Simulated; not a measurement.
# Single-point calculation, with input and output: Ti26PO36 (part 1 of 2)

System: Ti26PO36 (defect cell, 63 atoms in the cell).
Method: DFT PBE, scalar-relativistic, plane waves, PAW, spin-polarised.

The structure derives from a Materials Project entry.

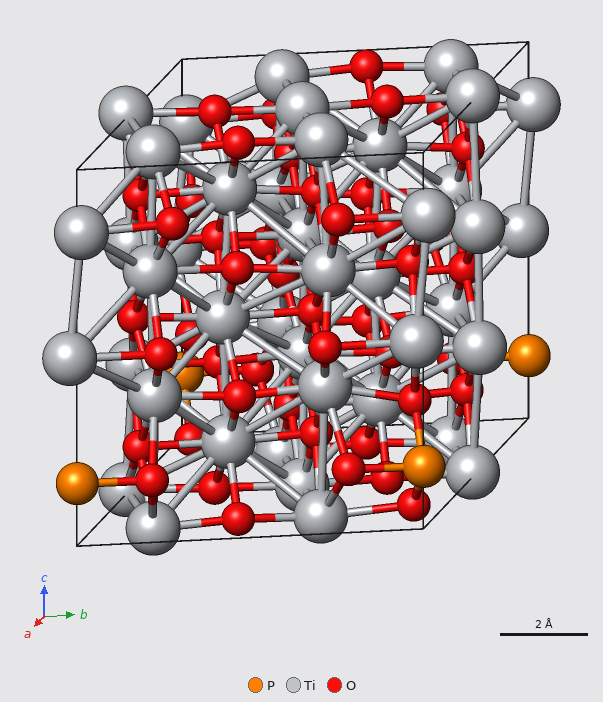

Figure 1. The structure as given in the input (ball-and-stick view of the cell of the calculation, seen slightly off an axis). An atom can appear more than once, as a periodic image.

**The input**
```yaml
crystal:
  lattice:
    - [8.760714, -4.07158, 0.0]
    - [0.0, 8.14316, 0.0]
    - [0.0, 0.0, 9.042521]
  atoms:
    - { symbol: P, position: [0.0001838229, 0.0018329337, 0.1662767097] }
    - { symbol: Ti, position: [0.0001088093, -0.0200670969, 0.4997746179] }
    - { symbol: Ti, position: [-4.87396e-05, 0.0136766035, 0.8326713847], spin: -0.01 }
    - { symbol: Ti, position: [0.3365026567, 0.6706722839, 0.1643226312], spin: -0.11 }
    - { symbol: Ti, position: [0.3335682578, 0.6528147618, 0.4961647871], spin: -0.06 }
    - { symbol: Ti, position: [0.3308394241, 0.6714637942, 0.8381196541], spin: -0.09 }
    - { symbol: Ti, position: [0.6637590584, 0.3342803473, 0.1644025608], spin: -0.1 }
    - { symbol: Ti, position: [0.6665979522, 0.3194550002, 0.496175088], spin: -0.06 }
    - { symbol: Ti, position: [0.6695198, 0.3407126373, 0.8381740924], spin: -0.09 }
    - { symbol: Ti, position: [0.1834188543, 0.8319106989, -0.0037053973], spin: -0.01 }
    - { symbol: Ti, position: [0.1675872355, 0.8327402881, 0.3460232349], spin: 0.01 }
    - { symbol: Ti, position: [0.1548808102, 0.8335816583, 0.6574498211], spin: -0.01 }
    - { symbol: Ti, position: [0.520664339, 0.5046656249, -0.001374198], spin: -0.08 }
    - { symbol: Ti, position: [0.4840772779, 0.4993104768, 0.3394879448], spin: -0.05 }
    - { symbol: Ti, position: [0.4945359728, 0.5017746282, 0.6567877619], spin: 0.02 }
    - { symbol: Ti, position: [0.8260568884, 0.1678534515, -0.0109236738] }
    - { symbol: Ti, position: [0.8186486042, 0.1693969323, 0.3397513801], spin: -0.02 }
    - { symbol: Ti, position: [0.8458154513, 0.16522426, 0.6778334561], spin: -0.02 }
    - { symbol: Ti, position: [0.1744336533, 0.342151408, -0.0108942429] }
    - { symbol: Ti, position: [0.1814523923, 0.3507147544, 0.3397988906], spin: -0.02 }
    - { symbol: Ti, position: [0.1542374679, 0.3195989985, 0.6775944188], spin: -0.01 }
    - { symbol: Ti, position: [0.4795717681, -0.0160362057, -0.0014793163], spin: -0.08 }
    - { symbol: Ti, position: [0.516507274, 0.0158202345, 0.3392965511], spin: -0.05 }
    - { symbol: Ti, position: [0.5052927465, 0.0070575118, 0.6573137179], spin: 0.02 }
    - { symbol: Ti, position: [0.8167432328, 0.6486707331, -0.0036202539], spin: -0.01 }
    - { symbol: Ti, position: [0.8327446608, 0.6652557001, 0.345967777], spin: 0.01 }
    - { symbol: Ti, position: [0.8452904778, 0.6786170131, 0.6574468284], spin: -0.01 }
    - { symbol: O, position: [0.1689531024, 0.5833731131, 0.0037753518] }
    - { symbol: O, position: [0.1721767768, 0.589091527, 0.3288980601] }
    - { symbol: O, position: [0.1811220743, 0.5890489731, 0.6676911957] }
    - { symbol: O, position: [0.5068934518, 0.2484057041, -0.0013893915] }
    - { symbol: O, position: [0.5086634888, 0.2615216396, 0.3331359828] }
    - { symbol: O, position: [0.5126970559, 0.2583497218, 0.6658580951] }
    - { symbol: O, position: [0.8627088328, 0.9307267297, 0.0271909041] }
    - { symbol: O, position: [0.8629384843, 0.9336549601, 0.3058221369] }
    - { symbol: O, position: [0.8399343499, 0.9190469594, 0.6668239656] }
    - { symbol: O, position: [0.0001459982, 0.7845643098, 0.168580613] }
    - { symbol: O, position: [0.0001261422, 0.716827376, 0.495491794] }
    - { symbol: O, position: [5.29919e-05, 0.7541294676, 0.833197843] }
    - { symbol: O, position: [0.334821989, 0.4143473917, 0.1621831109] }
    - { symbol: O, position: [0.3235762906, 0.3902635508, 0.5103360146] }
    - { symbol: O, position: [0.3400090392, 0.4175416803, 0.8292612232] }
    - { symbol: O, position: [0.6653665022, 0.0795886553, 0.1619761319] }
    - { symbol: O, position: [0.6764926247, 0.0670078211, 0.5105596593] }
    - { symbol: O, position: [0.6601911357, 0.077553199, 0.829360116] }
    - { symbol: O, position: [0.1374004064, 0.0681275329, 0.0271530553] }
    - { symbol: O, position: [0.1373506926, 0.0709011613, 0.3058315619] }
    - { symbol: O, position: [0.1601586937, 0.0792837551, 0.6669886445] }
    - { symbol: O, position: [0.4934669148, 0.7416596017, -0.0014034683] }
    - { symbol: O, position: [0.4912704019, 0.7528791756, 0.333092998] }
    - { symbol: O, position: [0.4875712967, 0.7457832454, 0.6658072598] }
    - { symbol: O, position: [0.831303364, 0.4145893295, 0.0038388605] }
    - { symbol: O, position: [0.8281165703, 0.4170907827, 0.3289718693] }
    - { symbol: O, position: [0.819119849, 0.4079412925, 0.6677212339] }
    - { symbol: O, position: [9.14391e-05, 0.217392206, 0.1651190801] }
    - { symbol: O, position: [4.03441e-05, 0.2420402967, 0.499540746] }
    - { symbol: O, position: [0.0002508021, 0.2755249194, 0.8445263689] }
    - { symbol: O, position: [0.3337564548, 0.9228579378, 0.1767963813] }
    - { symbol: O, position: [0.33628386, 0.9180016119, 0.501026263] }
    - { symbol: O, position: [0.3308122481, 0.9254317786, 0.8184481223] }
    - { symbol: O, position: [0.6663670923, 0.5892233225, 0.1768617481] }
    - { symbol: O, position: [0.6640500103, 0.582023544, 0.5010492971] }
    - { symbol: O, position: [0.6691914317, 0.5942888651, 0.8183602214] }
magnetization:
  spin_polarized: true
basis:
  ecutwfc: 420
  fft_grid_basis: typed
kpoints:
  mp_grid: { grid: [2, 2, 1] }
hamiltonian:
  xc: pbe
  pseudopotentials: { kind: paw }
scf:
  occupations: { method: gaussian, width: 0.05 }
  n_extra_bands: 23
output:
  forces: true
  stress: false
  eigenvalues: true
  bader: false
  write_density: false
  volumetric_format: npy
  populations: true
  band_densities:
    - { e_range: [-0.25, 0.25] }
    - { e_range: [-1.2, 0.0] }
    - { e_range: [0.0, 1.2] }
  dos:
    e_range: [-30, 8]
    de: 0.02
    method: { smearing: { sigma: 0.03, scheme: gaussian } }
    projected: { site_lists: { O: [O], P: [P], Ti: [Ti] } }
checkpoint:
  read: start.run
  write: ck
  compress: false
  write_wavefunctions: false
  write_every: 100000
```

Launch command:
```bash
dft run input.yaml --threads 8 --pin off --max-ram 16384MiB --backend cpu --events-out ev --progress --plain --runs-dir out
```

**What the program printed**
```
Warning: the band count 290 (scf.n_extra_bands) hosts the net moment |M| = 0.8300 μB (N_el = 533) but caps the reachable moment at 2·n_bands − N_el = 47.0000 μB, below the 330 bands that the automatic rule leaves for it — a moment growing past the seed, or the majority channel's smearing tail, pins there with fewer empty majority states than that count leaves; raise or omit scf.n_extra_bands unless the cap is intended
Warning: checkpoint.read: spin seed differs: saved a3be98071819…, current 5dc0ae7e9ff7…; the loaded state replaces the seed-built initial guess (but the starting_ns of a DFT+U solve that opens without the state's occupation matrices), so the run may converge into the producing seed's basin, or, where the symmetry group that follows from this deck's starting moments and starting_ns does not hold the saved magnetisation, lose that magnetisation at its first build. Where atoms have moved since the state was saved, this difference can also decide whether moments are moved with them. A self-consistent run of this deck without the state starts from its starting moments and, under a DFT+U term, its starting_ns
scf.n_extra_bands = 23 over 267 filled bands (N_el = 533.0): the run solves 290 bands
Engine: dft, x86_64-unknown-linux-gnu
Pseudopotentials: kind: paw
Pseudopotential: P, paw, valence charge 5, recommended cutoff 420 eV (normal), P.paw
Pseudopotential: Ti, paw, valence charge 12, recommended cutoff 420 eV (normal), Ti.paw
Pseudopotential: O, paw, valence charge 6, recommended cutoff 420 eV (normal), O.paw
Functional definition: PBE
  parameter kappa = 0.804
  parameter beta = 0.06672455060314922
  exchange = pbe_x(kappa = kappa, mu = beta*pi^2/3)
  correlation = pbe_c(beta = beta)
Crystal: 63 atoms, lattice volume = 645.093 Å³
Basis set: ecut = 420 eV, 12583 PW (Γ), exchange–correlation on 144×120×128 points (8 copies of the dense FFT grid, shifted against one another)
Bands: 290, of which v1, the nominal top of the filled ones, is band 267 counted from 1 (266 counted from 0)
Symmetry: 1 space group operations
Space group: P1 (ITA 1), of the structure as read, at distance tolerance 8.6e-5 Å
Magnetic group: BNS 1.1 (UNI 1), of the structure as read, at distance tolerance 8.6e-5 Å
k-points: 4
Non-local potential: P, projectors of the file, l = 0: 2, l = 1: 2, l = 2: 2
Non-local potential: Ti, projectors of the file, l = 0: 3, l = 1: 2, l = 2: 3, l = 3: 1
Non-local potential: O, projectors of the file, l = 0: 2, l = 1: 2, l = 2: 1
PAW form: soft (Blöchl's): semilocal exchange-correlation on the pseudo side does not see the compensation charge
PAW one-centre angular grid: P, 110 points (default); XC on 64 Gauss nodes
PAW one-centre angular grid: Ti, 590 points (default); XC on 64 Gauss nodes
PAW one-centre angular grid: O, 110 points (default); XC on 64 Gauss nodes
Initial density: read from a saved state, or passed on in memory by an earlier SCF of this step, an earlier step, the calling program or the single point that the run made first
Stability of the state it starts from, as read at its close in the collinear treatment: not read negative (Ritz values of 1 − χ₀K, real part plus size of imaginary part, from 1.0 to 1.1, by its mixing steps under no symmetry); its run was given moments
Starting moments: Σ|m| = 0.95 μB on 23 of 63 sites; this step starts from the density that it was given
Initial wavefunctions: pseudopotential atomic-orbital guess
Functional: x = pbe(κ = 0.804, μ = 0.2195149727645171), c = pbe(β = 0.06672455060314922)
iter 1 solved again at ethr=3.58e-7 eV; its pass at ethr=3.10e-3 eV (dr2=1.91e-3 eV) is discarded
SCF iter   1: F=—  HF=-86252.964470 eV  |F-HF|=—  |Δ(HF+E_count)|=         —  Δρ=4.41e-6 (↑4.41e-6 ↓3.10e-6)  dr2=8.10e-7  dr2_m=6.03e-9  M=-1.237 μB ∫|m|=1.548 μB  β_m=0.30  ethr=3.58e-7  ⟨swp⟩=6.1  Hψ=16188  notcnv=0
eigensolver tolerance schedule: the retry pair's looser diagonalisation over-reported the residual by 2351.14 of it (diagonalisation noise at 0.37 of the residual, at the tolerance the schedule requests for it); recorded, not acted on — ethr = c·dr2/N_el stays at c = 1.0e-1
preconditioner: auto → Kerker (q_TF=auto, 2.643 Å⁻¹)  [metal: Δε(μ)=0.039 eV  Ē_g=9.534 eV  σ=0.050 eV  W_gap=0.42  n_scr=194 (ndim 8)  ℏωp=26.4 eV  f_vac=0.044  D(μ)=15.55/eV (n_scr^D=100)]
spin=Collinear: Kerker preconditioning applied to the charge; magnetization (m = ρ↑ − ρ↓) channel mixes plain (no charge-response kernel on spin).
SCF iter   2: F=—  HF=-86252.964173 eV  |F-HF|=—  |Δ(HF+E_count)|=   2.98e-4  Δρ=2.82e-6 (↑2.82e-6 ↓2.76e-6)  dr2=3.95e-7  dr2_m=3.16e-10  M=-1.237 μB ∫|m|=1.548 μB  β_m=0.24  ethr=1.52e-10  ⟨swp⟩=4.9  Hψ=5746  notcnv=0
SCF iter   3: F=-86252.964173 eV  HF=-86252.964173 eV  |F-HF|=4.27e-8  |Δ(HF+E_count)|=   2.38e-8  Δρ=1.20e-6 (↑1.20e-6 ↓1.06e-6)  dr2=5.74e-8  dr2_m=1.66e-10  M=-1.237 μB ∫|m|=1.548 μB  ethr=1.88e-11  ⟨swp⟩=7.8  Hψ=7510  notcnv=0
SCF 1 converged in 3 iterations: F = -86252.964173 eV  dr2 = 5.74e-8
  greatest PAW one-centre occupation: 0.999 electrons in one spin orbital (limit 2), on the Ti atom at site 23 (counted from 0), in its partial waves of l = 0
NSCF: frozen V_eff on 4 k-points
SCF converged after 3 iterations
Magnetization: -1.2367 μB (265.8816 up, 267.1184 down)
Absolute magnetization: 1.5725 μB (∫|ρ↑−ρ↓|, with the PAW one-centre terms)
Spin contamination: 0.0400 ħ² per cell (⟨S²⟩ above its minimum at these occupations)
Per-site moments (μB) at R_I (Å): [(0.0008152828322570663, 0.7178059352875624), (-0.0040637542382816185, 0.8529170447115028), (-0.005609912798839632, 0.8482276153006979), (-0.10545421759528151, 0.8393563384806846), (-0.059152161871356176, 0.8365719070652846), (-0.09144485495463392, 0.8351632549757847), (-0.10477075857816354, 0.839291105805029), (-0.05939743155428761, 0.837004386961903), (-0.09096646211221655, 0.8349595575571241), (-0.010051824925117001, 0.8127185965337983), (0.007940732509276481, 0.8287693091240405), (-0.005136539535153767, 0.8174595802373082), (-0.0766114520352704, 0.8391391737100189), (-0.049316218952548146, 0.8404106369843134), (0.017359561127742413, 0.8293074033232419), (0.0008017361729841692, 0.8220529015325139), (-0.020312314668624407, 0.8178211156847416), (-0.015018179881998498, 0.8183526425299191), (0.0003407584066507583, 0.8215448946523678), (-0.01965790587052743, 0.8179981051016658), (-0.014942703530508543, 0.8184133989728464), (-0.07701769058586691, 0.8387545153716188), (-0.049803685895038106, 0.8392916321795285), (0.018023283618482124, 0.8305629430561636), (-0.00988959639497026, 0.812927985446777), (0.007363596079629237, 0.8284248122128939), (-0.005345579885801717, 0.817590689623234), (0.0019899705878848946, 0.8127185965337983), (0.0009402531412535552, 0.8179981051016658), (-0.00024518393060341735, 0.8351632549757847), (-0.0008862108921028563, 0.8391391737100189), (0.0008952977128938075, 0.837004386961903), (0.0007076519683180365, 0.8327087057674517), (-0.0007472687853057914, 0.7183514144250338), (-0.0012562304834567654, 0.7189753453010824), (-0.000130349343262023, 0.817590689623234), (0.00042507570323683743, 0.729804014864114), (-0.00043724067202469656, 0.8298108940512269), (8.541600870713175e-5, 0.8617366913189778), (-0.0026903376370866557, 0.8541212526761665), (-0.0028423577208701997, 0.8243986524365158), (-0.0016288996977277394, 0.8450637140061257), (-0.0027275203993444574, 0.8533084029047538), (-0.0028230233267984104, 0.8251647115189621), (-0.001636338611439132, 0.845466720094074), (-0.0007749803423721543, 0.7178059352875624), (-0.001286624321650534, 0.7188055080968083), (-9.219770772586036e-5, 0.8174595802373082), (-0.0008865401732171549, 0.8387545153716188), (0.0008758228876244008, 0.8365719070652846), (0.0006753370575824015, 0.8323964266710586), (0.00201060302228605, 0.812927985446777), (0.000971810655251324, 0.8178211156847416), (-0.00026586335314700754, 0.8349595575571241), (0.0005715617359744596, 0.724243238374862), (0.00033923779032027195, 0.8669525922897094), (-4.880439240516272e-6, 0.8317209831779562), (-0.0028883013152097158, 0.849374257447813), (-0.0014777126992807153, 0.8402034275983044), (-0.002519955624127873, 0.8533554335977083), (-0.0029067011769978823, 0.8489909317537222), (-0.0014737007424668598, 0.8404025010310251), (-0.0025602170133487284, 0.8541030405188721)]
Free energy (F): -86252.964173 eV
Harris-Foulkes:  -86252.964173 eV  (|F-HF|=4.27e-8)
Internal energy: -86252.944739 eV  (E = F + TS)
E sigma→0 (E₀):  -86252.954456 eV
Entropy (-TS):   -0.019434 eV (-0.308 meV/atom)
Fermi energy:    14.157811 eV
--- Per-component energies (eV) ---
  E_band       = -3714.115082
  E_kinetic    = 13574.449927
  E_local      = -33975.147168  (includes V_loc(G=0)·N_el)
  E_nonlocal   = 1949.988514
  E_hartree    = 13576.493865
  E_xc         = -5296.759035
  E_vxc        = -6684.216237  (∫ρ·V_xc dr)
  E_paw        = -33498.491184  (= ΣΔE_a)
  E_vpaw       = -5732.280840  (= ΣTr[D̂ρ^β])
  E_aug_tail   = 0.090844  (compensation charges beyond the density's cutoff)
  E_ewald      = -42583.570501
  E_smearing   = -0.019434  (= −TS)
  E_closure    = 0.000000  (closes the sum)
  Σ components = -86252.964173   (vs F -86252.964173, Δ=0.00e0)
--- Forces (eV/Å), atoms counted from 1 ---
  atom   1  P     -0.01419229    -0.01672973    -0.04748164
  atom   2  Ti     0.00247185     0.01471041    -0.00070667
  atom   3  Ti     0.00213074     0.00023190    -0.00904485
  atom   4  Ti    -0.00184852     0.00338989    -0.01025737
  atom   5  Ti     0.00227713    -0.00563727     0.01045437
  atom   6  Ti    -0.01088834    -0.00337498     0.01538114
  atom   7  Ti     0.00280362     0.00112246    -0.00459483
  atom   8  Ti    -0.00025017    -0.00354931     0.00810892
  atom   9  Ti     0.00610755    -0.00451151     0.01387311
  atom  10  Ti    -0.00073049    -0.00749407    -0.00029913
  atom  11  Ti     0.00425504    -0.00123437     0.00764441
  atom  12  Ti    -0.00395626     0.00284463    -0.00726556
  atom  13  Ti    -0.00444172     0.00062224     0.00956536
  atom  14  Ti    -0.01536978     0.01739973     0.00079100
  atom  15  Ti     0.01321007    -0.00373320    -0.01153994
  atom  16  Ti    -0.01934841     0.01507781    -0.00657753
  atom  17  Ti    -0.00299064    -0.00201362    -0.00293531
  atom  18  Ti    -0.00485148    -0.00659549     0.00262770
  atom  19  Ti     0.01031425     0.00840002    -0.00582880
  atom  20  Ti     0.00146631     0.00159604    -0.00436820
  atom  21  Ti     0.01342638    -0.00879504     0.00725308
  atom  22  Ti     0.00107473     0.00832853     0.01269565
  atom  23  Ti    -0.00528430    -0.00274883     0.00678839
  atom  24  Ti     0.00654852     0.00290721    -0.03076230
  atom  25  Ti     0.00046185    -0.00992713    -0.00479913
  atom  26  Ti    -0.01064649    -0.00170671     0.00427684
  atom  27  Ti     0.00517509     0.00910489    -0.00387714
  atom  28  O     -0.00810210     0.00178129     0.00080629
  atom  29  O     -0.00664429    -0.00444648    -0.00315563
  atom  30  O      0.00563558     0.00691852    -0.00511853
  atom  31  O     -0.00300819     0.00286056    -0.00528965
  atom  32  O      0.00730168    -0.00925099    -0.00702917
  atom  33  O      0.00305979     0.00457491     0.00004157
  atom  34  O      0.01081015     0.00631086     0.02414882
  atom  35  O      0.00697990     0.00388716    -0.00581277
  atom  36  O      0.00393421     0.00391545     0.00390648
  atom  37  O      0.00173749     0.01933729     0.00447345
  atom  38  O      0.00047548    -0.01131200    -0.01569011
  atom  39  O      0.00084466     0.00200978     0.00522851
  atom  40  O      0.00477372     0.00046541     0.00377165
  atom  41  O     -0.00879169    -0.00351982    -0.00404533
  atom  42  O     -0.00594806    -0.00284951     0.00359834
  atom  43  O     -0.00083986     0.00088141     0.00232146
  atom  44  O      0.00275005    -0.00602433    -0.00305717
  atom  45  O      0.00639761    -0.00502137     0.00619486
```

Time and hardware: the run behind this (63 atoms in its input, 3 SCF iterations) took 95 s (wall time) on 8 threads of Intel Xeon Platinum 8488C (Sapphire Rapids), with a peak memory of 9 GiB. The machine was shared, so the time is rough. The program was a development build.
